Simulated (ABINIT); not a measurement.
## K2PdC2 (P-3m1): a self-consistent loop beyond G0W0, cycle by cycle

Wanted: G0W0 and self-consistent gaps of K2PdC2 (P-3m1), with the cost of the cycles.

Main program and level: ABINIT 10.8.3; PBEsol and many-body steps on it, plane waves.

In doubt: a PseudoDojo file used here is known to give poor structures and forces, which bears on pressures, cells, forces and phonons.

## 1. Starting point

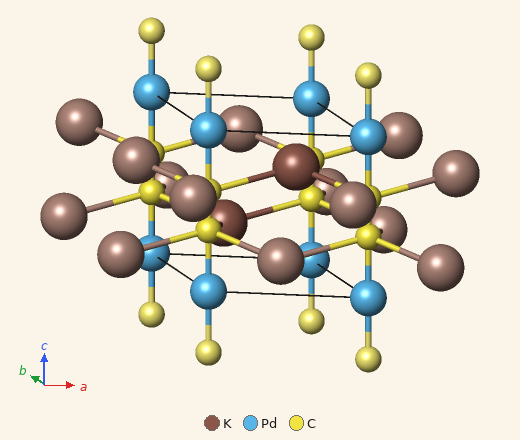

Start, viewed slightly off an axis; potassium brown, palladium blue, carbon yellow. Some periodic images of atoms are drawn too.

The cell and positions are those that the Materials Project relaxed with its own functionals (PBE, PBE+U or r2SCAN), kept fixed.

## 2. Empty states on the mesh, 3×3×2 mesh, 111 bands

This step: ABINIT 10.8.3; DFT, PBEsol, plane waves, norm-conserving pseudopotentials.

The sums over transitions need many empty states on a uniform mesh; this step solves for them.

Contents of run.abi:

```
acell 3*1.0 Angstrom
rprim 
  5.118184061448 -0.000000000011 0.000000000000
  -2.559092030714 4.432477418464 0.000000000000
  0.000000000000 0.000000000000 5.258137180000
ntypat 3
znucl 19 46 6
natom 5
typat 1 1 2 3 3
xred 
  0.666666666667 0.333333333333 0.720198210000
  0.333333333333 0.666666666667 0.279801790000
  0.000000000000 0.000000000000 0.000000000000
  0.000000000000 0.000000000000 0.620196780000
  0.000000000000 0.000000000000 0.379803220000
pp_dirpath "pseudos"
pseudos "K.upf, Pd.upf, C.upf"
ecut 37
ngkpt 3 3 2
nshiftk 1
shiftk 0 0 0
kptopt 1
chksymbreak 0
iscf -2
irdden 1
istwfk *1
nband 111
nbdbuf 10
tolwfr 1e-09
nstep 60
prtvol 0
indata_prefix "in"
outdata_prefix "out"
tmpdata_prefix "tmp"
```

Run with:

```bash
> OMP_NUM_THREADS=1 mpirun -n 4 abinit run.abi > log
```

Numbers of over 12 decimals in the logs are rounded to 6 here.

Output:

```text
.Version 10.8.3 of ABINIT. v10.8.2 released Aug 2026.

 Symmetries : space group P-3 m 1 (#164); Bravais hP (primitive hexag.)
[... echo of the input left out ...]
== DATASET  1 ==================================================================
-   mpi_nproc: 4, omp_nthreads: 1 (-1 if OMP is not activated)

--- !DatasetInfo
iteration_state: {dtset: 1, }
dimensions: {natom: 5, nkpt: 6, mband: 111, nsppol: 1, nspinor: 1, nspden: 1, mpw: 8704, }
cutoff_energies: {ecut:  37.0, pawecutdg:  -1.0, }
[...]
1.35616    1.36257    1.39927    1.40532    1.41258    1.41583    1.41583    1.45300
   1.45300    1.46470    1.51092    1.51092    1.52884    1.52884    1.53542    1.53542
   1.55439    1.59610    1.61894    1.61928    1.63818    1.63870    1.64821
 prteigrs : prtvol=0 or 1, do not print more k-points.

== END DATASET(S) ==============================================================
================================================================================

 -outvars: echo values of variables after computation  --------
            nband         111
             nkpt           6
          spgroup         164
 [... the other variables as echoed above ...]

 Calculation completed.
```

It took 62 s on 4 MPI ranks of Arm Neoverse V1, shared host; peak memory 0.42 GiB; 4.1 min of CPU time.

Numbers from this step:

| Item | Value |
| --- | --- |
| gap | 1.694 eV |
| k of the valence top | 0, 0, 0.5 |
| k of the conduction bottom | 0.3333, 0, 0.5 |
| least direct gap | 1.714 eV |
| k points computed | 6 |
| lowest point of the top converged band, above the valence top | 37.57 eV |

On this mesh the gap is 1.694 eV.

The density comes from a self-consistent run that is not shown.

## 3. Screening, 3×3×2 mesh, 101 bands, screening to 106.1 eV

The RPA dielectric matrix is built and inverted for each q.

This step: RPA screening on PBEsol, plane waves, norm-conserving pseudopotentials.

run.abi: that of step 2 with these lines changed.

```diff
@@ -23,10 +23,11 @@
 chksymbreak 0
-iscf -2
-irdden 1
 istwfk *1
-nband 111
-nbdbuf 10
-tolwfr 1e-09
-nstep 60
-prtvol 0
+occopt 1
+irdwfk 1
+optdriver 3
+nband 101
+ecuteps 3.9
+inclvkb 2
+awtr 1
+symchi 1
 indata_prefix "in"
```

Output:

```text
.Version 10.8.3 of ABINIT. v10.8.2 released Aug 2026.

 Symmetries : space group P-3 m 1 (#164); Bravais hP (primitive hexag.)
[... echo of the input left out ...]
== DATASET  1 ==================================================================
-   mpi_nproc: 4, omp_nthreads: 1 (-1 if OMP is not activated)

--- !DatasetInfo
iteration_state: {dtset: 1, }
dimensions: {natom: 5, nkpt: 6, mband: 101, nsppol: 1, nspinor: 1, nspden: 1, mpw: 8704, }
cutoff_energies: {ecut:  37.0, pawecutdg:  -1.0, }
electrons: {nelect:   4.40000000E+01, charge:   0.00000000E+00, occopt:   1.00000000E+00, tsmear:   1.00000000E-02, }

 SCREENING: Calculation of the susceptibility and dielectric matrices

 Based on a program developped by R.W. Godby, V. Olevano, G. Onida, and L. Reining.
 Incorporated in ABINIT by V. Olevano, G.-M. Rignanese, and M. Torrent.
.Using double precision arithmetic ; gwpc =  8

[... cell and pseudopotentials left out ...]
--------------------------------------------------------------------------------

 ==== K-mesh for the wavefunctions ====
 Number of points in the irreducible wedge :     6
[... list of points left out ...]
 Together with 12 symmetry operations and time-reversal symmetry
 yields    18 points in the full Brillouin Zone.

 ==== Q-mesh for the screening function ====
 Number of points in the irreducible wedge :     6
[... list of points left out ...]
 Together with 12 symmetry operations and time-reversal symmetry
 yields    18 points in the full Brillouin Zone.

 setmesh: FFT mesh size selected  =    32x   32x   36
          total number of points  =        36864

 vcoul_init : cutoff-mode = AUXILIARY_FUNCTION
 q-points for optical limit:   1
     1)      0.000010    0.000020    0.000030

- screening: taking advantage of time-reversal symmetry
- Maximum band index for partially occupied states nbvw = 22
- Remaining bands to be divided among processors   nbcw = 79
- Number of bands treated by each node ~19

 Number of electrons calculated from density =   44.0000; Expected =   44.0000
 average of density, n =  0.054659
 r_s =    1.6346
 omega_plasma =   22.5521 [eV]

 calculating chi0 at frequencies [eV] :
  1    0.000000E+00    0.000000E+00
  2    0.000000E+00    2.255207E+01

--------------------------------------------------------------------------------
  q-point number  1        q = ( 0.000000, 0.000000, 0.000000) [r.l.u.]
--------------------------------------------------------------------------------
[... chi0 elements left out ...]
 For q-point:  0.000010 0.000020 0.000030
  dielectric constant =  10.5200
  dielectric constant without local fields =  12.5502

  Average fulfillment of the sum rule on Im[epsilon] for q-point    1 :     47.90  [%]
[... wings left out ...]
  q-point number  2        q = ( 0.333333, 0.000000, 0.000000) [r.l.u.]
--------------------------------------------------------------------------------
[... chi0 elements left out ...]
  Average fulfillment of the sum rule on Im[epsilon] for q-point    2 :     56.07  [%]

 [... 4 further q-points ...]
```

Elapsed: 44 s, on 4 MPI ranks; peak memory 1.2 GiB; 2.9 min of CPU time.

This step gave:

| Item | Value |
| --- | --- |
| ε∞ with local fields, on this mesh, along the program's q direction | 10.52 |
| the same without local fields | 12.55 |
| plasma frequency | 22.55 eV |
| plane waves in the screening matrix | 315 |

Local fields lower ε∞ by 16 %. On a Γ-centred mesh this coarse the value itself is usually too large, while a short band sum pulls it down.

## 4. G0W0

The self-energy is evaluated for the states that the input lists, and the levels follow from it, in one-shot runs by the linearised quasiparticle equation.

This step: G0W0 on PBEsol, plane waves, norm-conserving pseudopotentials.

run.abi: that of step 3 with these lines changed.

```diff
@@ -26,8 +26,19 @@
 irdwfk 1
-optdriver 3
+optdriver 4
 nband 101
+gwcalctyp 0
+ecutsigx 37
+symsigma 1
+nkptgw 3
+kptgw 
+  0.0000000000 0.0000000000 0.5000000000
+  0.3333333333 0.0000000000 0.5000000000
+  0.0000000000 0.0000000000 0.0000000000
+bdgw 
+  21 24
+  21 24
+  21 24
 ecuteps 3.9
-inclvkb 2
-awtr 1
-symchi 1
+irdscr 1
+ppmodel 1
 indata_prefix "in"
```

Output:

```text
.Version 10.8.3 of ABINIT. v10.8.2 released Aug 2026.

 Symmetries : space group P-3 m 1 (#164); Bravais hP (primitive hexag.)
[... echo of the input left out ...]
== DATASET  1 ==================================================================
-   mpi_nproc: 4, omp_nthreads: 1 (-1 if OMP is not activated)

--- !DatasetInfo
iteration_state: {dtset: 1, }
dimensions: {natom: 5, nkpt: 6, mband: 101, nsppol: 1, nspinor: 1, nspden: 1, mpw: 8704, }
cutoff_energies: {ecut:  37.0, pawecutdg:  -1.0, }
electrons: {nelect:   4.40000000E+01, charge:   0.00000000E+00, occopt:   1.00000000E+00, tsmear:   1.00000000E-02, }

 SIGMA: Calculation of the GW corrections

 Based on a program developped by R.W. Godby, V. Olevano, G. Onida, and L. Reining.
 Incorporated in ABINIT by V. Olevano, G.-M. Rignanese, and M. Torrent.
.Using double precision arithmetic ; gwpc =  8

[... cell and pseudopotentials left out ...]
--------------------------------------------------------------------------------

 ==== K-mesh for the wavefunctions ====
 Number of points in the irreducible wedge :     6
[... list of points left out ...]
 Together with 12 symmetry operations and time-reversal symmetry
 yields    18 points in the full Brillouin Zone.

 ==== Q-mesh for screening function ====
 Number of points in the irreducible wedge :     6
[... list of points left out ...]
 Together with 12 symmetry operations and time-reversal symmetry
 yields    18 points in the full Brillouin Zone.

 vcoul_init : cutoff-mode = AUXILIARY_FUNCTION
 q-points for optical limit:   1
     1)      0.000010    0.000020    0.000030
 setmesh: FFT mesh size selected  =    45x   45x   60
          total number of points  =       121500

 Number of electrons calculated from density =   44.0000; Expected =   44.0000
 average of density, n =  0.054659
 r_s =    1.6346
 omega_plasma =   22.5521 [eV]

 === KS Band Gaps ===
  >>>> For spin  1
   Minimum direct gap =   1.7136 [eV], located at k-point      :   0.3333  0.0000  0.5000
   Fundamental gap    =   1.6937 [eV], Top of valence bands at :   0.0000  0.0000  0.5000
                                       Bottom of conduction at :   0.3333  0.0000  0.5000
 SIGMA fundamental parameters:
 PLASMON POLE MODEL  1
 number of plane-waves for SigmaX                 8613
 number of plane-waves for SigmaC and W            315
 number of plane-waves for wavefunctions          8613
 number of bands                                   101
 number of independent spin polarizations            1
 number of spinorial components                      1
 number of k-points in IBZ                           6
 number of q-points in IBZ                           6
 number of symmetry operations                      12
 number of k-points in BZ                           18
 number of q-points in BZ                           18
 number of frequencies for dSigma/dE                 9
 frequency step for dSigma/dE [eV]                0.25
 number of omega for Sigma on real axis              0
 max omega for Sigma on real axis  [eV]           0.00
 zcut for avoiding poles [eV]                     0.10

 EPSILON^-1 parameters (SCR file):
 dimension of the eps^-1 matrix on file            315
 dimension of the eps^-1 matrix used               315
 number of plane-waves for wavefunctions          8613
 number of bands                                   101
 number of q-points in IBZ                           6
 number of frequencies                               2
 number of real frequencies                          1
 number of imag frequencies                          1

 matrix elements of self-energy operator (all in [eV])

 Perturbative Calculation

--- !SelfEnergy_ee
iteration_state: {dtset: 1, }
kpoint     : [   0.000,    0.000,    0.500, ]
spin       : 1
KS_gap     :    2.660
QP_gap     :    3.821
Delta_QP_KS:    1.161
data: !SigmaeeData |
     Band     E0 <VxcDFT>   SigX SigC(E0)      Z dSigC/dE  Sig(E)    E-E0       E
       21   3.223 -20.018 -24.052   4.022   0.755  -0.325 -20.027  -0.009   3.214
       22   3.223 -20.018 -24.052   4.022   0.755  -0.325 -20.027  -0.009   3.214
       23   5.883 -10.705  -6.226  -3.035   0.797  -0.254  -9.554   1.152   7.035
       24   5.883 -10.705  -6.226  -3.035   0.797  -0.254  -9.554   1.152   7.035

--- !SelfEnergy_ee
iteration_state: {dtset: 1, }
kpoint     : [   0.333,    0.000,    0.500, ]
spin       : 1
KS_gap     :    1.714
QP_gap     :    2.460
Delta_QP_KS:    0.747
data: !SigmaeeData |
     Band     E0 <VxcDFT>   SigX SigC(E0)      Z dSigC/dE  Sig(E)    E-E0       E
       21   3.181 -20.033 -24.124   4.062   0.755  -0.325 -20.055  -0.022   3.159
       22   3.204 -19.892 -23.909   3.996   0.755  -0.325 -19.908  -0.016   3.187
[...]
--- !SelfEnergy_ee
iteration_state: {dtset: 1, }
kpoint     : [   0.000,    0.000,    0.000, ]
spin       : 1
KS_gap     :    5.247
QP_gap     :    6.077
Delta_QP_KS:    0.830
data: !SigmaeeData |
     Band     E0 <VxcDFT>   SigX SigC(E0)      Z dSigC/dE  Sig(E)    E-E0       E
[...]
22   2.088 -21.547 -27.218   5.460   0.732  -0.366 -21.701  -0.154   1.934
       23   7.336 -10.962  -7.114  -3.010   0.807  -0.239 -10.286   0.676   8.011
       24   7.675  -7.427  -3.056  -3.515   0.822  -0.217  -6.724   0.703   8.378

== END DATASET(S) ==============================================================
================================================================================

 -outvars: echo values of variables after computation  --------
           etotal      0.0000000000E+00
            nband         101
             nkpt           6
          spgroup         164
 [... the other variables as echoed above ...]

 Calculation completed.
```

Elapsed: 17 s, on 4 MPI ranks; peak memory 0.98 GiB; 69 s of CPU time.

Numbers from this step:

| Quantity | Value |
| --- | --- |
| G0W0 gap on the points computed | 2.434 eV |
| starting gap on the mesh | 1.694 eV |
| k of the valence top | 0, 0, 0.5 |
| k of the conduction bottom | 0.3333, 0, 0.5 |
| Z at the valence top | 0.755 |
| Z at the conduction bottom | 0.804 |
| least direct G0W0 gap on the computed points | 2.461 eV |

The gap on the mesh goes from 1.69 eV to 2.43 eV, a correction of +0.74 eV.

## 5. evGW0, cycle 1

This step: evGW0 on PBEsol, plane waves, norm-conserving pseudopotentials.

run.abi: that of step 4 with these lines changed.

```diff
@@ -28,14 +28,20 @@
 nband 101
-gwcalctyp 0
+gwcalctyp 10
 ecutsigx 37
 symsigma 1
-nkptgw 3
+nkptgw 6
 kptgw 
+  0.0000000000 0.0000000000 0.0000000000
+  0.3333333333 0.0000000000 0.0000000000
+  0.3333333333 0.3333333333 0.0000000000
   0.0000000000 0.0000000000 0.5000000000
   0.3333333333 0.0000000000 0.5000000000
-  0.0000000000 0.0000000000 0.0000000000
+  0.3333333333 0.3333333333 0.5000000000
 bdgw 
-  21 24
-  21 24
-  21 24
+  14 26
+  14 26
+  14 26
+  14 26
+  14 26
+  14 26
 ecuteps 3.9
```

Output:

```text
.Version 10.8.3 of ABINIT. v10.8.2 released Aug 2026.

 Symmetries : space group P-3 m 1 (#164); Bravais hP (primitive hexag.)
[... echo of the input left out ...]
== DATASET  1 ==================================================================
-   mpi_nproc: 4, omp_nthreads: 1 (-1 if OMP is not activated)

--- !DatasetInfo
iteration_state: {dtset: 1, }
dimensions: {natom: 5, nkpt: 6, mband: 101, nsppol: 1, nspinor: 1, nspden: 1, mpw: 8704, }
cutoff_energies: {ecut:  37.0, pawecutdg:  -1.0, }
electrons: {nelect:   4.40000000E+01, charge:   0.00000000E+00, occopt:   1.00000000E+00, tsmear:   1.00000000E-02, }

 SIGMA: Calculation of the GW corrections

 Based on a program developped by R.W. Godby, V. Olevano, G. Onida, and L. Reining.
 Incorporated in ABINIT by V. Olevano, G.-M. Rignanese, and M. Torrent.
.Using double precision arithmetic ; gwpc =  8

[... cell and pseudopotentials left out ...]
--------------------------------------------------------------------------------

 ==== K-mesh for the wavefunctions ====
 Number of points in the irreducible wedge :     6
[... list of points left out ...]
 Together with 12 symmetry operations and time-reversal symmetry
 yields    18 points in the full Brillouin Zone.

 ==== Q-mesh for screening function ====
 Number of points in the irreducible wedge :     6
[... list of points left out ...]
 Together with 12 symmetry operations and time-reversal symmetry
 yields    18 points in the full Brillouin Zone.

 vcoul_init : cutoff-mode = AUXILIARY_FUNCTION
 q-points for optical limit:   1
     1)      0.000010    0.000020    0.000030
 setmesh: FFT mesh size selected  =    45x   45x   60
          total number of points  =       121500

 Number of electrons calculated from density =   44.0000; Expected =   44.0000
[...]
KS_gap     :    1.714
QP_gap     :    2.460
Delta_QP_KS:    0.747
data: !SigmaeeData |
     Band     E_DFT   <VxcDFT>   E(N-1)  <Hhartree>   SigX  SigC[E(N-1)]    Z     dSigC/dE  Sig[E(N)]  DeltaE  E(N)_pert E(N)_diago
[...]
--- !SelfEnergy_ee
iteration_state: {dtset: 1, }
kpoint     : [   0.333,    0.333,    0.500, ]
spin       : 1
KS_gap     :    1.992
QP_gap     :    2.742
Delta_QP_KS:    0.750
data: !SigmaeeData |
     Band     E_DFT   <VxcDFT>   E(N-1)  <Hhartree>   SigX  SigC[E(N-1)]    Z     dSigC/dE  Sig[E(N)]  DeltaE  E(N)_pert E(N)_diago
[...]
25     8.115    -8.652     8.115    16.767    -4.024    -3.597     0.816    -0.225    -7.811     0.841     8.956     9.146
       26     8.115    -8.652     8.115    16.767    -4.024    -3.597     0.816    -0.225    -7.811     0.841     8.956     9.146

 New Fermi energy :        1.660647E-01 Ha ,    4.518851E+00 eV

 === QP Band Gaps ===
  >>>> For spin  1
   Minimum direct gap =   2.6441 [eV], located at k-point      :   0.3333  0.0000  0.5000
   Fundamental gap    =   2.6149 [eV], Top of valence bands at :   0.0000  0.0000  0.5000
                                       Bottom of conduction at :   0.3333  0.0000  0.5000

 writing QP data on file : out_QPS

 Convergence of QP corrections
 >>>>> For spin  1 <<<<<
.  kptgw no:  1; Maximum DeltaE = (   0.000   0.000) for band index: 13
.  kptgw no:  2; Maximum DeltaE = (   1.430   0.000) for band index: 13
.  kptgw no:  3; Maximum DeltaE = (   1.140  -0.000) for band index: 13
.  kptgw no:  4; Maximum DeltaE = (   0.545  -0.000) for band index: 11
.  kptgw no:  5; Maximum DeltaE = (   0.911  -0.001) for band index: 13
.  kptgw no:  6; Maximum DeltaE = (   0.549   0.000) for band index: 12

== END DATASET(S) ==============================================================
================================================================================

 -outvars: echo values of variables after computation  --------
           etotal      0.0000000000E+00
            nband         101
             nkpt           6
          spgroup         164
 [... the other variables as echoed above ...]

 Calculation completed.
```

The job ended after 1.7 min (4 MPI ranks; peak memory 1.7 GiB).

Numbers from this step:

* quasiparticle gap on the mesh: 2.615 eV
* gap of the density functional on the mesh: 1.694 eV
* k of the valence top: 0, 0, 0.5
* k of the conduction bottom: 0.3333, 0, 0.5
* Z at the valence top: 0.755
* Z at the conduction bottom: 0.804
* least direct quasiparticle gap on the computed points: 2.644 eV

Against G0W0 in ABINIT (3×3×2 mesh, 101 bands, screening to 106.1 eV, Godby-Needs plasmon pole), the gap moves by +0.181 eV. This first cycle still uses the starting levels; it takes the full correction, at all points of the mesh, and its linearised value is 2.434 eV.

## 6. evGW0, cycle 2

The corrected levels of the last cycle go back in.

run.abi: that of step 5 with these lines changed.

```diff
@@ -49,2 +49,3 @@
 ppmodel 1
+irdqps 1
 indata_prefix "in"
```

Output:

```text
.Version 10.8.3 of ABINIT. v10.8.2 released Aug 2026.

 Symmetries : space group P-3 m 1 (#164); Bravais hP (primitive hexag.)
[... echo of the input left out ...]
== DATASET  1 ==================================================================
-   mpi_nproc: 4, omp_nthreads: 1 (-1 if OMP is not activated)

--- !DatasetInfo
iteration_state: {dtset: 1, }
dimensions: {natom: 5, nkpt: 6, mband: 101, nsppol: 1, nspinor: 1, nspden: 1, mpw: 8704, }
cutoff_energies: {ecut:  37.0, pawecutdg:  -1.0, }
[...]
.  kptgw no:  4; Maximum DeltaE = (  -0.040  -0.000) for band index: 10
.  kptgw no:  5; Maximum DeltaE = (  -0.124  -0.001) for band index: 13
.  kptgw no:  6; Maximum DeltaE = (  -0.163  -0.001) for band index: 13

== END DATASET(S) ==============================================================
================================================================================

 -outvars: echo values of variables after computation  --------
           etotal      0.0000000000E+00
            nband         101
             nkpt           6
          spgroup         164
 [... the other variables as echoed above ...]

 Calculation completed.
```

It took 1.7 min on 4 MPI ranks; peak memory 1.7 GiB; 6.8 min of CPU time.

Numbers from this step:

```
quasiparticle gap on the mesh                         : 2.525 eV
gap of the density functional on the mesh             : 1.694 eV
k of the valence top                                  : 0, 0, 0.5
k of the conduction bottom                            : 0.3333, 0, 0.5
least direct quasiparticle gap on the computed points : 2.553 eV
```

Against the cycle before, the gap moves by −0.090 eV.

(Part 1 of 3 ends here.)

[Paths, hosts, dates, memory and timing lines, banners, echoed tables and standing remarks are left out of the program output.]

[Logs are printed without paths, hosts, clocks, repeated set-up lines and the standing remarks that a program may print on its own settings, such as how far it seeks lower states.]

[Runs of the session that timed out or met a known fault of the program may be left out.]

[Hosts, paths, dates, database ids (printed as entryN), source tags and the programs' standing remarks are cut or masked in the printed files.]

[G0W0 gaps are taken among the corrected bands and points alone; a level outside them can change the order at an edge.]

[Where the unnamed code stands beside ABINIT at settings called matched, ABINIT's density can come from a denser mesh and the files from another edition; pairs whose starting gaps differed by over 0.03 eV were left out, so agreement reads better than it is.]
